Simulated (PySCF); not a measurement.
# wB97X/6-31G(d) (spherical functions) run of C5H8 (SMILES C=C/C=C\C)

What is the energy change on altering one bond length of C5H8 at wB97X/6-31G* (spherical functions)? 

Program for the calculation: PySCF 2.14.0.

1 further run of the same task is left out (set aside as unsound or not needed).

## (1) Starting point

C5H8 has 13 atoms, charge 0, and is taken as a singlet. SMILES: `C=C/C=C\C`. Geometry: relaxed at GFN2-xTB. This is one conformer, not always the lowest.

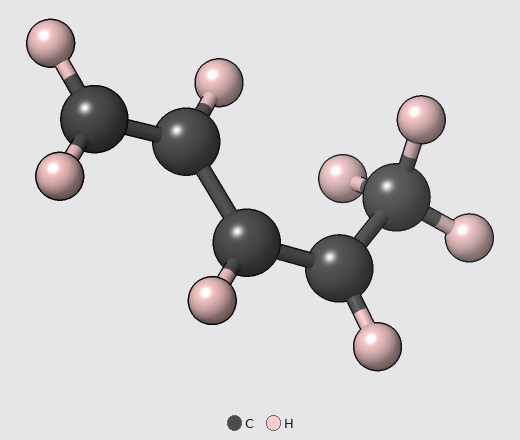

The structure, seen from a chosen angle (carbon dark grey, hydrogen pink).

## (2) A single-point energy at wB97X/6-31G(d) (spherical functions)

input.py reads:

```python
from pyscf import gto, dft

mol = gto.M(
    atom='''
C     -0.099456     2.280767    -4.007750
C      0.365568     1.049081    -1.868391
C     -1.599256     0.147493    -0.197571
C     -1.215869    -1.088596     1.966430
C      1.312528    -1.759070     3.042931
H     -2.002505     2.677799    -4.617017
H      1.393352     2.940093    -5.222579
H      2.295507     0.680812    -1.306840
H     -3.515363     0.531485    -0.802397
H     -2.837745    -1.673598     3.064115
H      1.100879    -2.788178     4.807539
H      2.422875    -0.063627     3.410956
H      2.379486    -2.934480     1.730592
''',
    charge=0,
    verbose=3,
    basis='6-31g*',
    unit='bohr',
    max_memory=1860,
)

myscf = dft.RKS(mol)
myscf.xc = 'wb97x'
myscf.conv_tol = 1e-10
myscf.grids.level = 5
myscf.kernel()
if not myscf.converged:
    myscf = myscf.newton().run(myscf.mo_coeff, myscf.mo_occ)

energy = myscf.e_tot
print('Final energy', energy)
```

The run is started by

```
OMP_NUM_THREADS=1 python input.py
```

Standard output:

```text
converged SCF energy = -195.241079829518
Final energy -195.241079829518
```

It took 44 s on 1 thread of Intel Xeon at 2.70GHz, shared host; peak memory 0.44 GiB.

## (3) The distorted shape, same level

calc.py reads:

```python
from pyscf import gto, dft

mol = gto.M(
    atom='''
C       -0.253346       1.260155      -2.206268
C       -0.007266       0.608375      -1.074168
C       -1.047006       0.131275      -0.190008
C       -0.844126      -0.522835       0.955132
C        0.694560      -0.930860       1.610250
H       -1.260396       1.470255      -2.528678
H        0.536614       1.609055      -2.849128
H        1.014014       0.413495      -0.777008
H       -2.060966       0.334475      -0.510068
H       -1.702386      -0.832405       1.536002
H        0.582560      -1.475440       2.544040
H        1.282130      -0.033670       1.805000
H        1.259170      -1.552860       0.915790
''',
    charge=0,
    basis='6-31g*',
    verbose=4,
    max_memory=1860,
)

mf = dft.RKS(mol, xc='wb97x')
mf.grids.level = 5
mf.conv_tol = 1e-10
mf.kernel()
if not mf.converged:
    mf = mf.newton().run(mf.mo_coeff, mf.mo_occ)

e_tot = mf.e_tot
print('E = %.10f Eh' % e_tot)
```

The run is started by

```
OMP_NUM_THREADS=1 python calc.py
```

Standard output:

```text
PySCF version 2.14.0

[INPUT] num. atoms = 13
[INPUT] num. electrons = 38
[INPUT] charge = 0
[INPUT] spin (= nelec alpha-beta = 2S) = 0
[INPUT] symmetry False subgroup None
[INPUT] Mole.unit = angstrom
[INPUT] Symbol           X                Y                Z      unit          X                Y                Z       unit  Magmom
[INPUT]  1 C     -0.253346000000   1.260155000000  -2.206268000000 AA   -0.478754554754   2.381347824501  -4.169242277392 Bohr   0.0
[INPUT]  2 C     -0.007266000000   0.608375000000  -1.074168000000 AA   -0.013730750021   1.149662131032  -2.029883331772 Bohr   0.0
[INPUT]  3 C     -1.047006000000   0.131275000000  -0.190008000000 AA   -1.978554590776   0.248073797002  -0.359063081476 Bohr   0.0
[INPUT]  4 C     -0.844126000000  -0.522835000000   0.955132000000 AA   -1.595166954625  -0.988014958337   1.804937892808 Bohr   0.0
[INPUT]  5 C      0.694560000000  -0.930860000000   1.610250000000 AA    1.312528177078  -1.759070460313   3.042931492081 Bohr   0.0
[INPUT]  6 H     -1.260396000000   1.470255000000  -2.528678000000 AA   -2.381803248497   2.778379283272  -4.778508877213 Bohr   0.0
[INPUT]  7 H      0.536614000000   1.609055000000  -2.849128000000 AA    1.014053494607   3.040673269362  -5.384071613830 Bohr   0.0
[INPUT]  8 H      1.014014000000   0.413495000000  -0.777008000000 AA    1.916208746475   0.781392303877  -1.468332316596 Bohr   0.0
[INPUT]  9 H     -2.060966000000   0.334475000000  -0.510068000000 AA   -3.894661292040   0.632066145514  -0.963888824905 Bohr   0.0
[INPUT] 10 H     -1.702386000000  -0.832405000000   1.536002000000 AA   -3.217043298294  -1.573017474719   2.902623106784 Bohr   0.0
[INPUT] 11 H      0.582560000000  -1.475440000000   2.544040000000 AA    1.100878851127  -2.788177513228   4.807538849938 Bohr   0.0
[INPUT] 12 H      1.282130000000  -0.033670000000   1.805000000000 AA    2.422874556089  -0.063627078614   3.410955654840 Bohr   0.0
[INPUT] 13 H      1.259170000000  -1.552860000000   0.915790000000 AA    2.379486444269  -2.934480109792   1.730592287615 Bohr   0.0

nuclear repulsion = 153.386035549427
number of shells = 46
number of NR pGTOs = 167
number of NR cGTOs = 86
basis = 6-31g*
ecp = {}

******** <class 'pyscf.dft.rks.RKS'> ********
method = RKS
initial guess = minao
damping factor = 0
level_shift factor = 0
DIIS = <class 'pyscf.scf.diis.CDIIS'>
diis_start_cycle = 1
diis_space = 8
diis_damp = 0
SCF conv_tol = 1e-10
SCF conv_tol_grad = None
SCF max_cycles = 50
direct_scf = True
direct_scf_tol = 1e-13
XC library pyscf.dft.libxc version 7.0.0
    S. Lehtola, C. Steigemann, M. J.T. Oliveira, and M. A.L. Marques.,  SoftwareX 7, 1–5 (2018)
XC functionals = wb97x
radial grids:
    Treutler-Ahlrichs [JCP 102, 346 (1995); DOI:10.1063/1.469408] (M4) radial grids

becke partition: Becke, JCP 88, 2547 (1988); DOI:10.1063/1.454033
pruning grids: <function nwchem_prune>
grids dens level: 5
symmetrized grids: False
atomic radii adjust function: <function treutler_atomic_radii_adjust>
small_rho_cutoff = 0
Set gradient conv threshold to 1e-05
Initial guess from minao.
tot grids = 403216
init E= -195.686286045886
  HOMO = -0.255026150846809  LUMO = -0.0540159775185298  gap/eV = 5.46977
cycle= 1 E= -195.204787627405  delta_E= 0.481  |g|= 0.226  |ddm|= 3.09
  HOMO = -0.293624551422759  LUMO = 0.0810793376165986  gap/eV = 10.19621
cycle= 2 E= -195.22006634457  delta_E= -0.0153  |g|= 0.104  |ddm|= 0.336
  HOMO = -0.316948986432341  LUMO = 0.0627274349121345  gap/eV = 10.33152
cycle= 3 E= -195.222738034498  delta_E= -0.00267  |g|= 0.04  |ddm|= 0.135
  HOMO = -0.315918274454841  LUMO = 0.0658518271349955  gap/eV = 10.38849
cycle= 4 E= -195.223183269036  delta_E= -0.000445  |g|= 0.0152  |ddm|= 0.0498
  HOMO = -0.31403723844794  LUMO = 0.0680570744386371  gap/eV = 10.39732
cycle= 5 E= -195.22324661927  delta_E= -6.34e-05  |g|= 0.00168  |ddm|= 0.0148
  HOMO = -0.314360697558743  LUMO = 0.0680289935687721  gap/eV = 10.40535
cycle= 6 E= -195.223249484119  delta_E= -2.86e-06  |g|= 0.000601  |ddm|= 0.00459
  HOMO = -0.314421239669598  LUMO = 0.0680824793378347  gap/eV = 10.40846
cycle= 7 E= -195.223249711189  delta_E= -2.27e-07  |g|= 0.000308  |ddm|= 0.00126
  HOMO = -0.314412449429511  LUMO = 0.0681162610484995  gap/eV = 10.40914
cycle= 8 E= -195.223249745753  delta_E= -3.46e-08  |g|= 6.9e-05  |ddm|= 0.000416
  HOMO = -0.314420180673421  LUMO = 0.0681163882499662  gap/eV = 10.40935
cycle= 9 E= -195.223249748176  delta_E= -2.42e-09  |g|= 2.49e-05  |ddm|= 0.000155
  HOMO = -0.314422153345939  LUMO = 0.068115557931685  gap/eV = 10.40938
cycle= 10 E= -195.223249748348  delta_E= -1.72e-10  |g|= 6.78e-06  |ddm|= 3.13e-05
  HOMO = -0.314422443763156  LUMO = 0.0681154663232086  gap/eV = 10.40939
cycle= 11 E= -195.223249748368  delta_E= -1.96e-11  |g|= 1.79e-06  |ddm|= 1.6e-05
  HOMO = -0.314422428133063  LUMO = 0.0681154094773353  gap/eV = 10.40938
Extra cycle  E= -195.22324974837  delta_E= -2.22e-12  |g|= 9.78e-07  |ddm|= 4.27e-06
converged SCF energy = -195.22324974837
E = -195.2232497484 Eh
```

It took 38 s on 1 thread of Intel Xeon at 2.70GHz, shared host; peak memory 0.44 GiB.

## (4) Results

Level: wB97X/6-31G* (spherical functions).

```
                                                         quantity          value
                                        first shape: total energy  -195.24108 Eh
                                       first shape: dipole moment         0.41 D
                                         first shape: HOMO energy       -8.42 eV
                                         first shape: LUMO energy        1.80 eV
                                       first shape: HOMO–LUMO gap       10.22 eV
                                    distorted shape: total energy  -195.22325 Eh
                                   distorted shape: dipole moment         0.33 D
                                     distorted shape: HOMO energy       -8.56 eV
                                     distorted shape: LUMO energy        1.85 eV
                                   distorted shape: HOMO–LUMO gap       10.41 eV
energy change with the C4–C5 bond stretched from 1.497 to 1.721 Å       0.485 eV
```

What this shows: With the C4–C5 bond stretched from 1.497 to 1.721 Å the energy rises by 0.49 eV (46.8 kJ/mol). The first shape isn't relaxed at this level, so the change isn't measured from a minimum. Mulliken charges (distorted shape) run from -0.52 on C5 to +0.18 on H12; they depend strongly on the basis.
